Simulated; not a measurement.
# H_i in Li₂ZnCl₄ by PBEsol and r²SCAN

An H interstitial, placed at a bond centre next to Cl (H_i) in Li₂ZnCl₄ (Fd3̄m), in a supercell of 56 atoms, run with PBEsol and with r²SCAN, both on PBEsol geometries, the first with 2 × 2 × 2 k-points, the second with 1 × 1 × 1 k-points. Chemical potentials are those of the pure elements in each functional. Each panel has its own valence edge at zero. The table lists the levels that lie inside the gap in both.

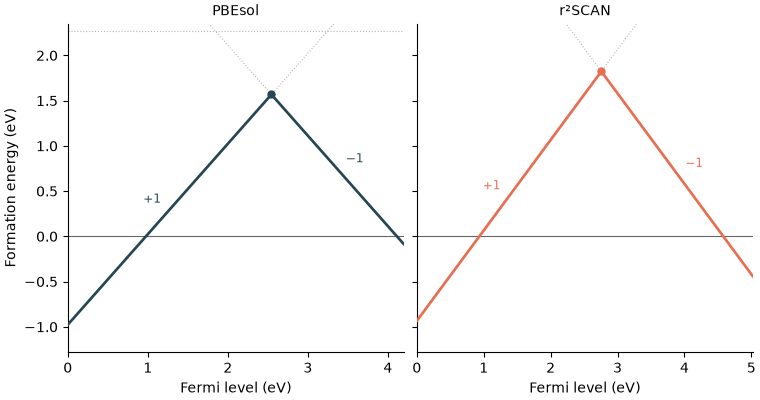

| level above the valence edge (eV) | PBEsol | r²SCAN |
| --- | --- | --- |
| ε(+1/−1) | 2.54 | 2.76 |
| gap | 4.20 | 5.02 |

The gap opens from 4.20 eV in PBEsol to 5.02 eV in r²SCAN. Through the gap the lowest state goes +1 → −1 in both. ε(+1/−1) moves up by 0.21 eV, counted from each one's valence edge. The k-points differ too, so differences of a tenth of an eV needn't come from the functional. Charge states from +1 to −1 were run. Only this site was run; in some charge states another one may be lower. Where a line runs below zero the crystal would take up the defect until the Fermi level has moved. Dotted lines continue the other charge states. Whether Li₂ZnCl₄ takes this structure at room conditions isn't tested here.

Values given without a source come from calculations.

Measured cost of this study's runs, whether or not they are used above, all on 4 threads of Arm Neoverse V1, shared host:

| run | level | formula | atoms | charge | k-mesh | cutoff | runs | wall time |
| --- | --- | --- | --- | --- | --- | --- | --- | --- |
| relaxation of atoms | PBEsol | Li16Zn8HCl32 | 57 | -1 to +1 | 1×1×1 | 420 eV | 2 | 3 to 4 min each |
| relaxation of atoms | PBEsol, spin-polarised | Li16Zn8HCl32 | 57 | 0 | 1×1×1 | 420 eV | 1 | 2.7 min |
| relaxation of atoms | PBEsol | Li2ZnCl4 | 56 | 0 | 1×1×1 | 420 eV | 1 | 20 s |
| SCF and bands | PBEsol | Li2ZnCl4 | 14 | 0 | 5×5×5 | 420 eV | 2 | 16 s each |
| SCF, from a saved state | PBEsol | Li16Zn8HCl32 | 57 | -1 to +1 | 2×2×2 | 420 eV | 2 | 95 to 98 s each |
| SCF, from a saved state | PBEsol, spin-polarised | Li16Zn8HCl32 | 57 | 0 | 2×2×2 | 420 eV | 2 | 3.3 to 3.5 min each |
| SCF and fields at the nuclei, from a saved state | PBEsol, spin-polarised | Li16Zn8HCl32 | 57 | 0 | 2×2×2 | 420 eV | 1 | 3.1 min |
| SCF | PBEsol | Li2ZnCl4 | 56 | 0 | 2×2×2 | 420 eV | 1 | 14 s |
| place-levels (post-processing) | PBEsol | Li16Zn8HCl32 | 57 | 0 | – | – | 1 | 0.47 s |
| SCF | r2SCAN | Li16Zn8HCl32 | 57 | -1 to +1 | 1×1×1 | 500 eV | 2 | 34 to 36 s each |
| SCF | r2SCAN, spin-polarised | Li16Zn8HCl32 | 57 | 0 | 1×1×1 | 500 eV | 1 | 1.8 min |
| SCF | r2SCAN | Li2ZnCl4 | 56 | 0 | 1×1×1 | 500 eV | 1 | 23 s |
| SCF and bands | r2SCAN | Li2ZnCl4 | 14 | 0 | 5×5×5 | 500 eV | 1 | 23 s |
| place-levels (post-processing) | r2SCAN | Li16Zn8HCl32 | 57 | 0 | – | – | 1 | 0.25 s |

Each time is that of one step. Some steps read the files of earlier runs, which need not all be listed here.
